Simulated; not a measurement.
# The complex O_N-Al_Si in Si3N4 (P6_3/m) at charge −1

One charge state (−1) of a complex in Si3N4 (P6_3/m), run in a cell of 126 host atoms with 1 N and 1 Si taken out and 1 O and 1 Al put in.

Method: plane-wave PAW DFT, PBEsol; relaxation and single points of a defect supercell at fixed charge in a uniform background.

**1. The starting structure**

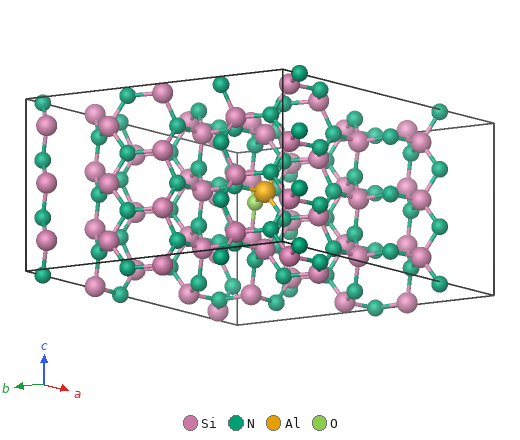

The starting structure, seen from a free direction (silicon pink, nitrogen teal, aluminium orange, oxygen green). Some periodic images of atoms are drawn too.

The cell holds 126 atoms: 53 Si, 71 N, 1 Al and 1 O. Cell: a = 13.206 Å, b = 13.206 Å, c = 8.731 Å, α = 90.0°, β = 90.0°, γ = 120.0°. It derives from Si3N4 (space group P6_3/m). Nearest the centre at fractional (0.515, 0.384, 0.583): Al56 at 0.87 Å, O83 at 0.87 Å, N62 at 2.15 Å, N74 at 2.17 Å, N116 at 2.17 Å, Si101 at 2.33 Å, Si59 at 2.33 Å, Si44 at 2.92 Å. The cell carries charge −1.

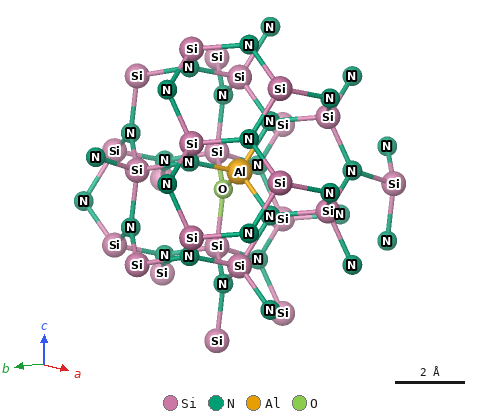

The atoms within 5 Å of the centre.

Screening for the image-charge correction: ε∞ = (4.29, 4.29, 4.37), ε0 = (8.29, 8.29, 8.25), from a response run on this crystal (DFPT, PBEsol) at that run's own cell.

The cell's shortest repeat is 8.7 Å.

The total moment is held at 1 μB.

**2. Relaxation, PBEsol**

Each atom starts 0.05 Å or so off its site in a random direction: a symmetric start keeps its symmetry, and would miss off-centre moves and Jahn–Teller distortions. Forces are taken at one point at (¼, ¼, ¼). The cell holds 1 electron more than the neutral one, with a uniform background that keeps it neutral on the whole. The electron count is odd, so at least one spin is unpaired; this run locks the moment at 1 μB.

Contents of qm1_M1.relax/input.yaml:

```yaml
crystal:
  lattice:
    - [11.43668588, 6.60297367, 0.0]
    - [-11.43668588, 6.60297367, 0.0]
    - [0.0, 0.0, 8.73076733]
  atoms:
    - { symbol: Si, position: [0.01950046, 0.80655545, 0.25] }
    - { symbol: Si, position: [0.3528338, 0.47322211, 0.25] }
    - { symbol: Si, position: [0.68616713, 0.13988878, 0.25] }
    - { symbol: Si, position: [0.21294502, 0.01950046, 0.08333333] }
    - { symbol: Si, position: [0.54627835, 0.68616713, 0.08333333] }
    - { symbol: Si, position: [0.87961168, 0.3528338, 0.08333333] }
    - { symbol: Si, position: [0.13988878, 0.45372165, 0.08333333] }
    - { symbol: Si, position: [0.47322211, 0.12038832, 0.08333333] }
    - { symbol: Si, position: [0.80655545, 0.78705498, 0.08333333] }
    - { symbol: Si, position: [0.19344455, 0.21294502, 0.25] }
    - { symbol: Si, position: [0.52677789, 0.87961168, 0.25] }
    - { symbol: Si, position: [0.86011122, 0.54627835, 0.25] }
    - { symbol: Si, position: [0.12038832, 0.6471662, 0.25] }
    - { symbol: Si, position: [0.45372165, 0.31383287, 0.25] }
    - { symbol: Si, position: [0.78705498, 0.98049954, 0.25] }
    - { symbol: Si, position: [0.31383287, 0.86011122, 0.08333333] }
    - { symbol: Si, position: [0.6471662, 0.52677789, 0.08333333] }
    - { symbol: Si, position: [0.98049954, 0.19344455, 0.08333333] }
    - { symbol: "N", position: [0.0, 0.66666667, 0.25] }
    - { symbol: "N", position: [0.33333333, 0.33333333, 0.25] }
    - { symbol: "N", position: [0.66666667, 0.0, 0.25] }
    - { symbol: "N", position: [0.0, 0.33333333, 0.08333333] }
    - { symbol: "N", position: [0.33333333, 0.0, 0.08333333] }
    - { symbol: "N", position: [0.66666667, 0.66666667, 0.08333333] }
    - { symbol: "N", position: [0.21345843, 0.45653274, 0.25] }
    - { symbol: "N", position: [0.54679176, 0.12319941, 0.25] }
    - { symbol: "N", position: [0.8801251, 0.78986608, 0.25] }
    - { symbol: "N", position: [0.09025902, 0.8801251, 0.08333333] }
    - { symbol: "N", position: [0.42359235, 0.54679176, 0.08333333] }
    - { symbol: "N", position: [0.75692569, 0.21345843, 0.08333333] }
    - { symbol: "N", position: [0.12319941, 0.57640765, 0.08333333] }
    - { symbol: "N", position: [0.45653274, 0.24307431, 0.08333333] }
    - { symbol: "N", position: [0.78986608, 0.90974098, 0.08333333] }
    - { symbol: "N", position: [0.21013392, 0.09025902, 0.25] }
    - { symbol: "N", position: [0.54346726, 0.75692569, 0.25] }
    - { symbol: "N", position: [0.87680059, 0.42359235, 0.25] }
    - { symbol: "N", position: [0.1198749, 0.21013392, 0.08333333] }
    - { symbol: "N", position: [0.45320824, 0.87680059, 0.08333333] }
    - { symbol: "N", position: [0.78654157, 0.54346726, 0.08333333] }
    - { symbol: "N", position: [0.24307431, 0.78654157, 0.25] }
    - { symbol: "N", position: [0.57640765, 0.45320824, 0.25] }
    - { symbol: "N", position: [0.90974098, 0.1198749, 0.25] }
    - { symbol: Si, position: [0.01950046, 0.80655545, 0.58333333] }
    - { symbol: Si, position: [0.3528338, 0.47322211, 0.58333333] }
    - { symbol: Si, position: [0.68616713, 0.13988878, 0.58333333] }
    - { symbol: Si, position: [0.21294502, 0.01950046, 0.41666667] }
    - { symbol: Si, position: [0.54627835, 0.68616713, 0.41666667] }
    - { symbol: Si, position: [0.87961168, 0.3528338, 0.41666667] }
    - { symbol: Si, position: [0.13988878, 0.45372165, 0.41666667] }
    - { symbol: Si, position: [0.47322211, 0.12038832, 0.41666667] }
    - { symbol: Si, position: [0.80655545, 0.78705498, 0.41666667] }
    - { symbol: Si, position: [0.19344455, 0.21294502, 0.58333333] }
    - { symbol: Si, position: [0.52677789, 0.87961168, 0.58333333] }
    - { symbol: Si, position: [0.86011122, 0.54627835, 0.58333333] }
    - { symbol: Si, position: [0.12038832, 0.6471662, 0.58333333] }
    - { symbol: Al, position: [0.45372165, 0.31383287, 0.58333333] }
    - { symbol: Si, position: [0.78705498, 0.98049954, 0.58333333] }
    - { symbol: Si, position: [0.31383287, 0.86011122, 0.41666667] }
    - { symbol: Si, position: [0.6471662, 0.52677789, 0.41666667] }
    - { symbol: Si, position: [0.98049954, 0.19344455, 0.41666667] }
    - { symbol: "N", position: [0.0, 0.66666667, 0.58333333] }
    - { symbol: "N", position: [0.33333333, 0.33333333, 0.58333333] }
    - { symbol: "N", position: [0.66666667, 0.0, 0.58333333] }
    - { symbol: "N", position: [0.0, 0.33333333, 0.41666667] }
    - { symbol: "N", position: [0.33333333, 0.0, 0.41666667] }
    - { symbol: "N", position: [0.66666667, 0.66666667, 0.41666667] }
    - { symbol: "N", position: [0.21345843, 0.45653274, 0.58333333] }
    - { symbol: "N", position: [0.54679176, 0.12319941, 0.58333333] }
    - { symbol: "N", position: [0.8801251, 0.78986608, 0.58333333] }
    - { symbol: "N", position: [0.09025902, 0.8801251, 0.41666667] }
    - { symbol: "N", position: [0.42359235, 0.54679176, 0.41666667] }
    - { symbol: "N", position: [0.75692569, 0.21345843, 0.41666667] }
    - { symbol: "N", position: [0.12319941, 0.57640765, 0.41666667] }
    - { symbol: "N", position: [0.45653274, 0.24307431, 0.41666667] }
    - { symbol: "N", position: [0.78986608, 0.90974098, 0.41666667] }
    - { symbol: "N", position: [0.21013392, 0.09025902, 0.58333333] }
    - { symbol: "N", position: [0.54346726, 0.75692569, 0.58333333] }
    - { symbol: "N", position: [0.87680059, 0.42359235, 0.58333333] }
    - { symbol: "N", position: [0.1198749, 0.21013392, 0.41666667] }
    - { symbol: "N", position: [0.45320824, 0.87680059, 0.41666667] }
    - { symbol: "N", position: [0.78654157, 0.54346726, 0.41666667] }
    - { symbol: "N", position: [0.24307431, 0.78654157, 0.58333333] }
    - { symbol: O, position: [0.57640765, 0.45320824, 0.58333333] }
    - { symbol: "N", position: [0.90974098, 0.1198749, 0.58333333] }
    - { symbol: Si, position: [0.01950046, 0.80655545, 0.91666667] }
    - { symbol: Si, position: [0.3528338, 0.47322211, 0.91666667] }
    - { symbol: Si, position: [0.68616713, 0.13988878, 0.91666667] }
    - { symbol: Si, position: [0.21294502, 0.01950046, 0.75] }
    - { symbol: Si, position: [0.54627835, 0.68616713, 0.75] }
    - { symbol: Si, position: [0.87961168, 0.3528338, 0.75] }
    - { symbol: Si, position: [0.13988878, 0.45372165, 0.75] }
    - { symbol: Si, position: [0.47322211, 0.12038832, 0.75] }
    - { symbol: Si, position: [0.80655545, 0.78705498, 0.75] }
    - { symbol: Si, position: [0.19344455, 0.21294502, 0.91666667] }
    - { symbol: Si, position: [0.52677789, 0.87961168, 0.91666667] }
    - { symbol: Si, position: [0.86011122, 0.54627835, 0.91666667] }
    - { symbol: Si, position: [0.12038832, 0.6471662, 0.91666667] }
    - { symbol: Si, position: [0.45372165, 0.31383287, 0.91666667] }
    - { symbol: Si, position: [0.78705498, 0.98049954, 0.91666667] }
    - { symbol: Si, position: [0.31383287, 0.86011122, 0.75] }
    - { symbol: Si, position: [0.6471662, 0.52677789, 0.75] }
    - { symbol: Si, position: [0.98049954, 0.19344455, 0.75] }
    - { symbol: "N", position: [0.0, 0.66666667, 0.91666667] }
    - { symbol: "N", position: [0.33333333, 0.33333333, 0.91666667] }
    - { symbol: "N", position: [0.66666667, 0.0, 0.91666667] }
    - { symbol: "N", position: [0.0, 0.33333333, 0.75] }
    - { symbol: "N", position: [0.33333333, 0.0, 0.75] }
    - { symbol: "N", position: [0.66666667, 0.66666667, 0.75] }
    - { symbol: "N", position: [0.21345843, 0.45653274, 0.91666667] }
    - { symbol: "N", position: [0.54679176, 0.12319941, 0.91666667] }
    - { symbol: "N", position: [0.8801251, 0.78986608, 0.91666667] }
    - { symbol: "N", position: [0.09025902, 0.8801251, 0.75] }
    - { symbol: "N", position: [0.42359235, 0.54679176, 0.75] }
    - { symbol: "N", position: [0.75692569, 0.21345843, 0.75] }
    - { symbol: "N", position: [0.12319941, 0.57640765, 0.75] }
    - { symbol: "N", position: [0.45653274, 0.24307431, 0.75] }
    - { symbol: "N", position: [0.78986608, 0.90974098, 0.75] }
    - { symbol: "N", position: [0.21013392, 0.09025902, 0.91666667] }
    - { symbol: "N", position: [0.54346726, 0.75692569, 0.91666667] }
    - { symbol: "N", position: [0.87680059, 0.42359235, 0.91666667] }
    - { symbol: "N", position: [0.1198749, 0.21013392, 0.75] }
    - { symbol: "N", position: [0.45320824, 0.87680059, 0.75] }
    - { symbol: "N", position: [0.78654157, 0.54346726, 0.75] }
    - { symbol: "N", position: [0.24307431, 0.78654157, 0.91666667] }
    - { symbol: "N", position: [0.57640765, 0.45320824, 0.91666667] }
    - { symbol: "N", position: [0.90974098, 0.1198749, 0.91666667] }
  host:
    repeats: [1, 1, 3]
    atoms:
      - { symbol: Si, position: [0.01950046, 0.80655545, 0.75] }
      - { symbol: Si, position: [0.3528338, 0.47322211, 0.75] }
      # ... 40 more atoms of the perfect host
total_charge: -1
basis:
  ecutwfc: 420
  xc_grid: 2
hamiltonian:
  xc: pbesol
  pseudopotentials: { kind: paw, paw: { folder: soft_1 }, xc_functional: pbe }
kpoints:
  mp_grid: { grid: [1, 1, 1], shift: [0.25, 0.25, 0.25] }
magnetization:
  spin_polarized: true
  initial_magnetization: 1
  spin_locking: { lock_magnetization: hard }
scf:
  occupations: { method: fixed }
  max_iter: 60
output:
  forces: true
  charged_corrections:
    epsilon: [4.29, 4.29, 4.37]
    static_epsilon: [8.29, 8.29, 8.25]
    defect_position: [0.515065, 0.383521, 0.583333]
relax:
  f_tol: 0.02
  max_steps: 80
  random_displacement: { amplitude: 0.05, seed: 6878 }
checkpoint:
  write: "../qm1_M1.relax.run"
  compress: false
  write_wavefunctions: true
  write_every: 100000
```

Run with:

```sh
$ dft run input.yaml --threads 4 --pin off --max-ram 15073MiB --backend cpu --events-out ev --progress --plain --runs-dir out
```

Numbers of over 12 decimals in the logs are rounded to 6 here.

What it wrote:

```text
[... repeated set-up lines and file paths are left out, and long positions are rounded to six places ...]
Engine: dft, aarch64-unknown-linux-gnu
Pseudopotentials: kind: paw
Pseudopotential: Si, paw, valence charge 4, recommended cutoff 420 eV (normal), soft_1/Si.paw
Pseudopotential: N, paw, valence charge 5, recommended cutoff 420 eV (normal), soft_1/N.paw
Pseudopotential: Al, paw, valence charge 3, recommended cutoff 420 eV (normal), soft_1/Al.paw
Pseudopotential: O, paw, valence charge 6, recommended cutoff 420 eV (normal), soft_1/O.paw
Functional definition: PBEsol
  exchange = pbesol_x
  correlation = pbesol_c
Crystal: 126 atoms, lattice volume = 1318.628 Å³
Basis set: ecut = 420 eV, 25805 PW (Γ), exchange–correlation on 180×180×120 points (8 copies of the dense FFT grid, shifted against one another)
Bands: 415, of which v1, the nominal top of the filled ones, is band 289 counted from 1 (288 counted from 0)
Symmetry: 1 space group operations
k-points: 1
Non-local potential: Si, projectors of the file, l = 0: 2, l = 1: 2, l = 2: 1
Non-local potential: N, projectors of the file, l = 0: 2, l = 1: 2, l = 2: 1
Non-local potential: Al, projectors of the file, l = 0: 2, l = 1: 2, l = 2: 1
Non-local potential: O, projectors of the file, l = 0: 2, l = 1: 2, l = 2: 1
PAW form: soft (Blöchl's): semilocal exchange-correlation on the pseudo side does not see the compensation charge
PAW frozen core: Si, regenerated for the run's functional, and the local potential with it (the file was generated under x = pbe(κ = 0.804, μ = 0.219515), c = pbe(β = 0.066725))
PAW frozen core: N, regenerated for the run's functional, and the local potential with it (the file was generated under x = pbe(κ = 0.804, μ = 0.219515), c = pbe(β = 0.066725))
PAW frozen core: Al, regenerated for the run's functional, and the local potential with it (the file was generated under x = pbe(κ = 0.804, μ = 0.219515), c = pbe(β = 0.066725))
PAW frozen core: O, regenerated for the run's functional, and the local potential with it (the file was generated under x = pbe(κ = 0.804, μ = 0.219515), c = pbe(β = 0.066725))
PAW one-centre angular grid: Si, 110 points (default); XC on 64 Gauss nodes
PAW one-centre angular grid: N, 110 points (default); XC on 64 Gauss nodes
PAW one-centre angular grid: Al, 110 points (default); XC on 64 Gauss nodes
PAW one-centre angular grid: O, 110 points (default); XC on 64 Gauss nodes
Initial density: superposition of atomic densities (chi_scale 0.1, normalization cell, long waves kept (reshape's long-wave potential 0.18 eV rms))
Starting moments: Σ|m| = 1 μB on 126 of 126 sites
Initial wavefunctions: pseudopotential atomic-orbital guess
Functional: x = pbesol(κ = 0.804, μ = 0.123457), c = pbesol(β = 0.046)
SCF iter   1: F=—  HF=-61127.542293 eV  |F-HF|=—  |Δ(HF+E_count)|=         —  Δρ=7.34e-2 (↑7.30e-2 ↓7.34e-2)  dr2=3.03e2  dr2_m=5.51e-3  M=1.000 μB ∫|m|=1.001 μB  β_m=0.30  ethr=3.10e-3  ⟨swp⟩=7.5  Hψ=3316  notcnv=0  defer=240
preconditioner: auto → Resta (q_TF=auto, 2.377 Å⁻¹)  ε∞=3.6  [insulator: Δε(μ)=0.046 eV  Ē_g=15.367 eV  n_scr=282 (ndim 8)  ℏωp=24.6 eV  f_vac=0.009  ε∞_Penn≈3.6]
spin=Collinear: Resta preconditioning applied to the charge; magnetization (m = ρ↑ − ρ↓) channel mixes plain (no charge-response kernel on spin).
SCF iter   2: F=—  HF=-61054.556502 eV  |F-HF|=—  |Δ(HF+E_count)|=    7.30e1  Δρ=3.76e-2 (↑3.70e-2 ↓3.76e-2)  dr2=7.74e1  dr2_m=4.63e-3  M=1.000 μB ∫|m|=1.004 μB  β_m=0.44  ethr=3.10e-3  ⟨swp⟩=3.0  Hψ=1435  notcnv=0  defer=246
SCF iter   3: F=—  HF=-61032.909851 eV  |F-HF|=—  |Δ(HF+E_count)|=    2.16e1  Δρ=1.41e-2 (↑1.41e-2 ↓1.39e-2)  dr2=5.86e0  dr2_m=3.75e-2  M=1.000 μB ∫|m|=1.172 μB  β_m=0.67  ethr=3.10e-3  ⟨swp⟩=4.5  Hψ=1327  notcnv=0  defer=243
[...]
Magnetization: 1.0000 μB (289.0000 up, 288.0000 down)
Absolute magnetization: 1.0476 μB (∫|ρ↑−ρ↓|, with the PAW one-centre terms)
Spin contamination: 0.0019 ħ² per cell (⟨S²⟩ above its minimum at these occupations)
Per-site moments (μB) at R_I (Å): [(0.000124041, 0.715386), (0.00030538, 0.713162), (0.000181228, 0.712679), [... 123 left out ...]
Free energy (F): -61037.131134 eV
Harris-Foulkes:  -61037.131134 eV  (|F-HF|=9.95e-9)
Internal energy: -61037.131134 eV  (E = F + TS)
E sigma→0 (E₀):  -61037.131134 eV
Fermi energy:    11.372538 (↑ 11.372538, ↓ 8.008314) eV
--- Per-component energies (eV) ---
  E_band       = 472.566562
  E_kinetic    = 11995.869873
  E_local      = -18421.999929  (includes V_loc(G=0)·N_el)
  E_nonlocal   = 3683.589880
  E_hartree    = 6492.812105
  E_xc         = -7379.998461
  E_vxc        = -8145.280484  (∫ρ·V_xc dr)
  E_paw        = -35789.959485  (= ΣΔE_a)
  E_vpaw       = -1625.303079  (= ΣTr[D̂ρ^β])
  E_aug_tail   = 0.064500  (compensation charges beyond the density's cutoff)
  E_ewald      = -21621.231776
  E_core_change = 3.722160  (= ΣΔE_core)
  E_smearing   = -0.000000  (= −TS)
  E_closure    = 0.000000  (closes the sum)
  E_deformation_potential = -16.268047  (in the stress; not in F)
  Σ components = -61037.131134   (vs F -61037.131134, Δ=0.00e0)
--- Forces (eV/Å), atoms counted from 1 ---
  atom   1  Si     0.00049892     0.00122002     0.00030757
  atom   2  Si    -0.00081720    -0.00182130    -0.00235664
  [... 41 atoms left out ...]
  atom  44  Si    -0.00138650    -0.00252763     0.00142221
  [... 11 atoms left out ...]
  atom  56  Al     0.00245232    -0.00229686     0.00289729
  [... 2 atoms left out ...]
  atom  59  Si     0.00082149     0.00865562    -0.00777633
  [... 2 atoms left out ...]
  atom  62  N     -0.00169580    -0.00229173    -0.00078724
  [... 11 atoms left out ...]
  atom  74  N      0.00121810     0.00158416    -0.00015377
  [... 8 atoms left out ...]
  atom  83  O     -0.00095807    -0.00718106    -0.00342982
  [... 14 atoms left out ...]
  atom  98  Si     0.00077290    -0.00182405     0.00309365
  [... 2 atoms left out ...]
  atom 101  Si    -0.00021171     0.00700291     0.00817391
  [... 14 atoms left out ...]
  atom 116  N      0.00135495     0.00139182    -0.00068279
  [... 8 atoms left out ...]
  atom 125  N     -0.00069811     0.00169555     0.00142269
  [... 1 atom left out ...]
  max |Σ_I F_I| component: 9.47e-5 eV/Å
--- Charged-cell corrections in eV (Makov–Payne, q = -1.000 e, ε = [8.290, 8.290, 8.250]) ---
  F (periodic)     = -61037.131134  (uncorrected; the corrections below are reported, never added to it)
  E_corr1          = +0.218289  (monopole, q²α_M/2ε̄L, of the cell on which ε is isotropic)
  F Makov-Payne    = -61036.912845  (F + E_corr1; no measured alignment; for a localised charge, not one spread in a band: unchecked)
  no potential alignment in this run, which stands beside a crystal: run the host's input off dft write-host-input, and read the two finished runs by dft place-levels (neither reads a slab, a wire or a sheet, whose cell leaves a vacuum)
--- Band table (eV) ---
  k-point 0 ↑: bands = ["-12.1670", "-9.8726", "-9.7427", "-9.5822", [... 407 left out ...] "17.1627", "17.1746", "17.1944", "17.2204"]
  k-point 0 ↓: bands = ["-12.0101", "-9.8704", "-9.7419", "-9.5763", [... 407 left out ...] "17.1731", "17.1826", "17.2089", "17.2316"]
--- Relaxed structure (12 steps of the walk, 10 accepted, 0 SCFs on fresh bases) ---
  F+E_penalty+E_count = -61037.13113446 eV   max|allowed force component| = 8.656e-3 eV/Å
  atoms:
    - { symbol: Si, position: [0.018605, 0.806470, 0.251002] }
    - { symbol: Si, position: [0.351997, 0.472920, 0.250402] }
    [... 41 atoms left out ...]
    - { symbol: Si, position: [0.349218, 0.473837, 0.582841] }
    [... 11 atoms left out ...]
    - { symbol: Al, position: [0.454869, 0.316071, 0.577578] }
    [... 2 atoms left out ...]
    - { symbol: Si, position: [0.632667, 0.516105, 0.413659] }
    [... 2 atoms left out ...]
    - { symbol: N, position: [0.328219, 0.336778, 0.584355] }
    [... 11 atoms left out ...]
    - { symbol: N, position: [0.457646, 0.238735, 0.405678] }
    [... 8 atoms left out ...]
    - { symbol: O, position: [0.592158, 0.456771, 0.607566] }
    [... 14 atoms left out ...]
    - { symbol: Si, position: [0.454732, 0.312847, 0.915364] }
    [... 2 atoms left out ...]
    - { symbol: Si, position: [0.655236, 0.533159, 0.762351] }
    [... 14 atoms left out ...]
    - { symbol: N, position: [0.457301, 0.241298, 0.755231] }
    [... 8 atoms left out ...]
    - { symbol: N, position: [0.576642, 0.454757, 0.916658] }
    [... 1 atom left out ...]
[key lines of the parts left out:]
SCF converged after 6 iterations
```

Elapsed: 10 min, on 4 threads of Arm Neoverse V2, shared host; peak memory 5.6 GiB.

[end of part 1 of 2]

[Logs are printed without paths, hosts, clocks, repeated set-up lines and the standing remarks that a program may print on its own settings, such as how far it seeks lower states.]

[Hosts, paths, dates, database ids (printed as entryN), source tags and the programs' standing remarks are cut or masked in the printed files.]

[A defect's name tells the site on which it was built; relaxed atoms can leave that site.]

[For some hosts the program warned that the k-mesh of the response run may be too coarse for force constants and the static dielectric constant; such warnings are not shown here.]
